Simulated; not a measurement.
# Run report: AlSi3H8ClO3, single-point calculation

- system: AlSi3H8ClO3
- method: RKS r2SCAN-D4/def2-TZVPP

The geometry comes from this level: PBE0-D4/def2-TZVP.

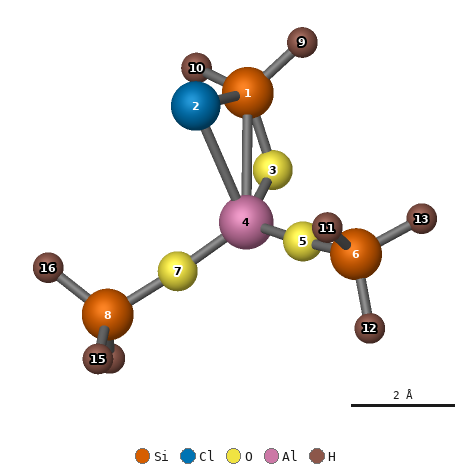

**Figure 1.** The structure as given in the input (ball-and-stick view, seen at a tilt; atoms are numbered from 1 in the order of the input). Sticks mark near contacts. Bond lengths as drawn: Al–Cl 2.60 Å, Al–O 1.67 to 1.74 Å, Al–Si 2.76 Å, Cl–Si 2.13 Å, H–Si 1.48 to 1.49 Å and O–Si 1.60 to 1.62 Å.

Summary

```tsv
quantity	value
outcome	converged
total energy	−49031.4133 eV
mean-field energy	−49031.2797 eV
dispersion energy	−0.1335 eV
SCF solution under orbital rotations	stable
hardware	4 CPU threads and a GPU, shared host
wall time	7.5 s (CPU time 6.7 s)
peak memory	1.2 GiB
```

Input
```yaml
crystal:
  periodic: [false, false, false]
  atoms:
    - {symbol: Si, position_ang: [1.260062, -1.450747, 1.712908]}
    - {symbol: Cl, position_ang: [2.332966, -0.856301, -0.030987]}
    - {symbol: O, position_ang: [-0.139587, -0.742671, 1.384421]}
    - {symbol: Al, position_ang: [-0.081747, 0.098879, -0.135830]}
    - {symbol: O, position_ang: [0.135159, 1.755301, -0.104310]}
    - {symbol: Si, position_ang: [0.479853, 3.336503, -0.073399]}
    - {symbol: O, position_ang: [-0.755341, -0.652021, -1.467880]}
    - {symbol: Si, position_ang: [-1.263861, -1.381421, -2.820474]}
    - {symbol: H, position_ang: [1.998717, -0.899090, 2.866430]}
    - {symbol: H, position_ang: [1.244054, -2.927307, 1.710898]}
    - {symbol: H, position_ang: [1.742743, 3.602989, -0.813996]}
    - {symbol: H, position_ang: [-0.618247, 4.115361, -0.705146]}
    - {symbol: H, position_ang: [0.647346, 3.802594, 1.329896]}
    - {symbol: H, position_ang: [-2.665921, -1.848294, -2.652730]}
    - {symbol: H, position_ang: [-1.208053, -0.442795, -3.973286]}
    - {symbol: H, position_ang: [-0.403282, -2.557013, -3.125254]}
basis:
  gaussian: {orbitals: def2-TZVPP}
hamiltonian: {xc: r2scan, dispersion: d4}
```

Command:
```bash
dft run in.yaml --threads 4 --pin off --events-out ev --progress --plain --max-ram 66560MiB --backend cuda --devices 0, --max-vram 37GiB
```

The program's output
```
Functional definition: r2SCAN
  name "r2SCAN"
  cite "Furness, Kaplan, Ning, Perdew & Sun, J. Phys. Chem. Lett. 11, 8208 (2020) doi:10.1021/acs.jpclett.0c02405"
  cite "Furness, Kaplan, Ning, Perdew & Sun, J. Phys. Chem. Lett. 11, 9248 (2020) doi:10.1021/acs.jpclett.0c03077"
  parent r2scan
  parameter k0 = 0.174
  parameter k1 = 0.065
  parameter a1 = 4.9479
  exchange = r2scan_x(k0 = k0, k1 = k1, a1 = a1)
  correlation = r2scan_c
2352 factors; their error is unknown
mean field evaluation 1: about -49012.9279 eV, gradient 1.1e2 eV
mean field evaluation 2: about -48922.0643 eV, gradient 2.3e2 eV
mean field evaluation 4: about -49030.8393 eV, gradient 1.6e1 eV
mean field evaluation 8: about -49031.3407 eV, gradient 3.3e-1 eV
mean field evaluation 16: about -49031.2797 eV, gradient 7.1e-4 eV
mean field -49031.27972154 eV, -1801.8662951714 hartree, gradient 4.3e-5 eV, S^2 0.000000; 0 other end points of the search recorded, 0 dependent functions left out
reference -49031.27974227 eV, -1801.8662959332 hartree; 52, 52 occupied and 363, 363 virtual orbitals, 2352 factors
Total energy: -49031.41326402 eV, -1801.8712027673 hartree
```

Hardware used: one NVIDIA H100 GPU, with 4 threads of AMD EPYC 7R13. The machine and GPU were shared, and the program was a development build.
